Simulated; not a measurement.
# Charge states of Se_O in MgO

Se on an O site (Se_O) in MgO (Fm3̄m), in a supercell of 54 atoms, by r²SCAN. Formation energies are given with chemical potentials of the pure elements. For O that is the O-rich limit. Other conditions shift all charge states alike, by an amount that depends on the compounds of Se too. Each straight piece belongs to one charge state, whose charge is the slope; dots mark the transition levels.

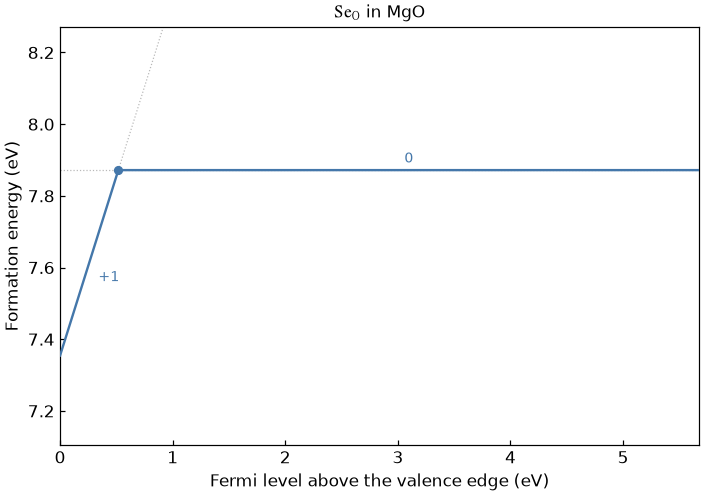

From the valence edge to the conduction edge the lowest charge state goes +1 → 0. The transition level is ε(+1/0) = 0.52 eV above the valence edge.

Charge states from +1 to −1 were run. In charge state −1 carriers would sit in a band of the host, so it is left out. The corrections for finite cell size reach 0.65 eV. The gap is 5.68 eV in r²SCAN, as a rule still less than the measured one. Se is taken from the pure element. If one of its compounds is more stable under these conditions, the defect costs more, by the same amount in every charge state.

Unless a measurement is named, the values are calculated.

Wall times in the study that this comes from, which may hold more runs than are used here, all on 4 threads of Arm Neoverse V1, shared host:

| run | level | formula | atoms | charge | k-mesh | cutoff | runs | wall time |
| --- | --- | --- | --- | --- | --- | --- | --- | --- |
| relaxation of atoms | r2SCAN, spin-polarised | Mg27SeO26 | 54 | -1 | 1×1×1 | 500 eV | 1 | 3.1 min |
| relaxation of atoms | r2SCAN | Mg27SeO26 | 54 | 0 | 1×1×1 | 500 eV | 1 | 70 s |
| relaxation of atoms | r2SCAN, spin-polarised | Mg27SeO26 | 54 | +1 | 1×1×1 | 500 eV | 1 | 4.5 min |
| SCF and bands | r2SCAN | MgO | 2 | 0 | 3×3×3 | 500 eV | 1 | 0.95 s |
| SCF and fields at the nuclei, from a saved state | r2SCAN, spin-polarised | Mg27SeO26 | 54 | -1 | 2×2×2 | 500 eV | 1 | 2.8 min |
| SCF, from a saved state | r2SCAN | Mg27SeO26 | 54 | 0 | 2×2×2 | 500 eV | 3 | 67 to 72 s each |
| SCF and fields at the nuclei, from a saved state | r2SCAN, spin-polarised | Mg27SeO26 | 54 | +1 | 2×2×2 | 500 eV | 1 | 3.5 min |
| SCF and bands | r2SCAN | MgO | 2 | 0 | 6×6×6 | 500 eV | 1 | 1.1 s |
| place-levels (post-processing) | r2SCAN | Mg27SeO26 | 54 | 0 | – | – | 1 | 0.35 s |

Each time is that of one step. Some steps read the files of earlier runs, which need not all be listed here.
